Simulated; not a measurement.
# A wrong correction and its price: V_Cl(2) in K₂SnCl₆

A Cl vacancy (V_Cl(2)) in K₂SnCl₆ (P2₁/c), in a supercell of 54 atoms, by PBEsol. The number in brackets tells inequivalent sites apart, in the order of the run's input. The same total energies are turned into formation energies twice: with the image charges screened by the host's static dielectric constant, and with the electronic dielectric constant.

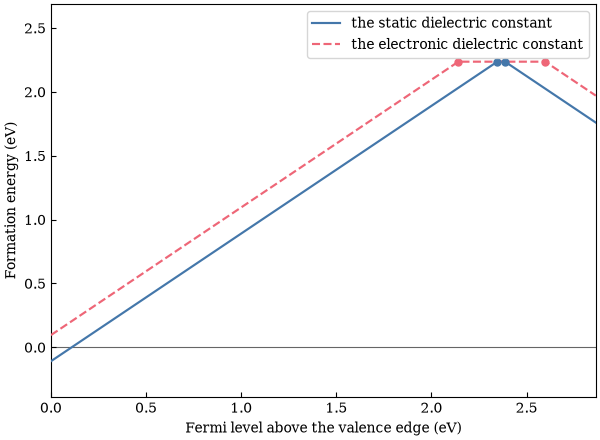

| charge state | static dielectric constant (eV) | the electronic dielectric constant (eV) | difference (eV) |
| --- | --- | --- | --- |
| +1 | −0.11 | 0.10 | 0.20 |
| 0 | 2.24 | 2.24 | 0.00 |
| −1 | 4.62 | 4.83 | 0.21 |

The ions were relaxed, so their share of the screening is missing; the state −1 shifts up by 0.21 eV, while the neutral one stays. ε(+1/0) moves from 2.35 to 2.14 eV above the valence edge. Energies are for the Fermi level at the valence edge, with pure elements as references.

Unless a measurement is named, the values are calculated.

Wall times in the study that this comes from, which may hold more runs than are used here, all on 4 threads of Intel Xeon 6975P-C (Granite Rapids), shared host:

| run | level | formula | atoms | charge | k-mesh | cutoff | runs | wall time |
| --- | --- | --- | --- | --- | --- | --- | --- | --- |
| relaxation of atoms | PBEsol | K12Sn6Cl35 | 53 | -1 | 1×1×1 | 420 eV | 1 | 85 s |
| relaxation of atoms | PBEsol, spin-polarised | K12Sn6Cl35 | 53 | 0 | 1×1×1 | 420 eV | 1 | 82 s |
| relaxation of atoms | PBEsol | K12Sn6Cl35 | 53 | +1 | 1×1×1 | 420 eV | 1 | 2.1 min |
| relaxation of atoms | PBEsol | K2SnCl6 | 54 | 0 | 1×1×1 | 420 eV | 1 | 11 s |
| SCF and bands | PBEsol | K2SnCl6 | 18 | 0 | 5×4×3 | 420 eV | 2 | 68 to 71 s each |
| SCF, from a saved state | PBEsol | K12Sn6Cl35 | 53 | -1 | 2×2×2 | 420 eV | 1 | 49 s |
| SCF, from a saved state | PBEsol, spin-polarised | K12Sn6Cl35 | 53 | 0 | 2×2×2 | 420 eV | 2 | 2 to 2.2 min each |
| SCF and fields at the nuclei, from a saved state | PBEsol, spin-polarised | K12Sn6Cl35 | 53 | 0 | 2×2×2 | 420 eV | 1 | 1.8 min |
| SCF, from a saved state | PBEsol | K12Sn6Cl35 | 53 | +1 | 2×2×2 | 420 eV | 1 | 50 s |
| SCF | PBEsol | K2SnCl6 | 54 | 0 | 2×2×2 | 420 eV | 1 | 32 s |
| place-levels (post-processing) | PBEsol | K12Sn6Cl35 | 53 | 0 | – | – | 1 | 0.24 s |
| place-levels (post-processing) (altered settings) | PBEsol | K12Sn6Cl35 | 53 | 0 | – | – | 1 | 0.24 s |

Each time is that of one step. Some steps read the files of earlier runs, which need not all be listed here.
